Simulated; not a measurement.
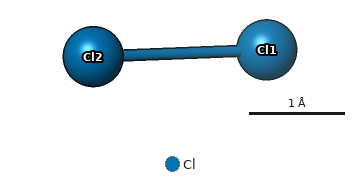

The input geometry (ball-and-stick view, seen at a tilt; atoms are numbered from 1 in the order of the input). Bond lengths as drawn: Cl–Cl 1.98 Å.

# Geometry relaxation, with input and output: Cl2

System: Cl2.
Method: RKS PBE0-D4/def2-TZVP.

Figures and captions count atoms from 1; the log counts them from 0 in places.

### Input file
```yaml
crystal:
  periodic: [false, false, false]
  atoms:
    - {symbol: Cl, position_ang: [-0.607265, -0.072975, 3.160975]}
    - {symbol: Cl, position_ang: [1.189244, -0.783402, 2.716666]}
basis:
  gaussian: {orbitals: def2-TZVP}
hamiltonian: {xc: pbe0, dispersion: d4}
relax: {f_tol: 0.005, max_steps: 200}
```

Command:
```bash
dft run in.yaml --threads 4 --pin off --events-out ev --progress --plain --max-ram 9574MiB
```

### Output
```
Functional definition: PBE0
  name "PBE0"
  cite "Adamo & Barone, J. Chem. Phys. 110, 6158 (1999) doi:10.1063/1.478522"
  cite "Perdew, Burke & Ernzerhof, Phys. Rev. Lett. 77, 3865 (1996) doi:10.1103/PhysRevLett.77.3865"
  parent pbe
  parameter a = 0.25
  parameter kappa = 0.804
  parameter beta = 0.06672455060314922
  exchange = (1 - a)*pbe_x(kappa = kappa, mu = beta*pi^2/3) + a*exact_x
  correlation = pbe_c(beta = beta)
536 factors; their error is unknown
mean field evaluation 1: about -25036.7204 eV, gradient 7.8e0 eV
mean field evaluation 2: about -25036.7937 eV, gradient 4.5e0 eV
mean field evaluation 4: about -25036.8319 eV, gradient 2.4e-1 eV
mean field evaluation 8: about -25036.9078 eV, gradient 1.9e-3 eV
mean field -25036.90781462 eV, -920.0893915615 hartree, gradient 4.3e-6 eV, S^2 0.000000; 0 other end points of the search recorded, 0 dependent functions left out
the calculation of the forces begins
reference -25036.90783377 eV, -920.0893922655 hartree; 17, 17 occupied and 57, 57 virtual orbitals, 536 factors
relax step   1: F+E_penalty+E_count = -25036.93280834 eV  Δ(F+E_penalty+E_count) = +0.000e0 eV  max|allowed force component| = 1.848e-3 eV/Å  Δτ_max = 0.0000 Å  (24 SCF iters, accepted)
Total energy: -25036.93282749 eV, -920.0903107677 hartree
Atom 0 at    -0.607265    -0.072975     3.160975 Å, force    -0.001848     0.000731     0.000457 eV/Å
Atom 1 at     1.189244    -0.783402     2.716666 Å, force     0.001848    -0.000731    -0.000457 eV/Å
Dipole moment:    -0.000000     0.000000     0.000000 e Å
```

### Key numbers

| quantity | value |
| --- | --- |
| outcome | converged |
| total energy | −25036.9328 eV |
| mean-field energy | −25036.9078 eV |
| dispersion energy | −0.0250 eV |
| SCF solution under orbital rotations | stable |
| largest force (length of the vector) | 0.002 eV/Å |
| dipole moment | 0.00 D |
| hardware | 4 threads of Intel Xeon @ 2.90GHz, 15 GiB of memory available, shared host |
| wall time | 0.55 s (CPU time 1.4 s) |
| peak memory | 0.43 GiB |

### Notes

The input already met the tolerances, so nothing moved. 
